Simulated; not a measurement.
# Atoms in Al₂HgS₄

Al₂HgS₄, tetragonal, space group I4̄ (No. 82), with a = 5.508 Å and c = 10.206 Å. The picture shows the structure after relaxing cell and atoms with PBEsol.

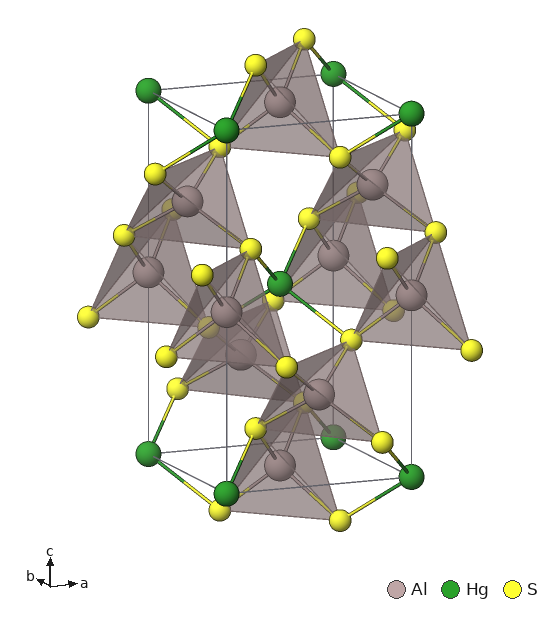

The Al atoms sit inside the shaded polyhedra. The frame is the conventional cell. Atoms beyond the cell are drawn where they complete the neighbours of those inside.

Around each Al lie four S, at the corners of a distorted tetrahedron, 2.26–2.27 Å away. Around each Hg lie four S, at the corners of a tetrahedron, 2.54 Å away. The AlS₄ tetrahedra share corners with one another. No two HgS₄ tetrahedra have an atom in common. Each S is bound to two Al and one Hg. Taken together, the bonds run through the whole crystal in three dimensions.

With 2 formula units in a cell of 309.7 Å³ the density is 4.11 g/cm³. Whether Al₂HgS₄ takes this structure at room conditions isn't tested here.

The run (cell relaxation, PBEsol, Al2HgS4, 7 atoms, k-mesh 7×7×7, cutoff 420 eV) took 7.2 s on 4 threads of AMD EPYC 9R45 (Zen 5), shared host.
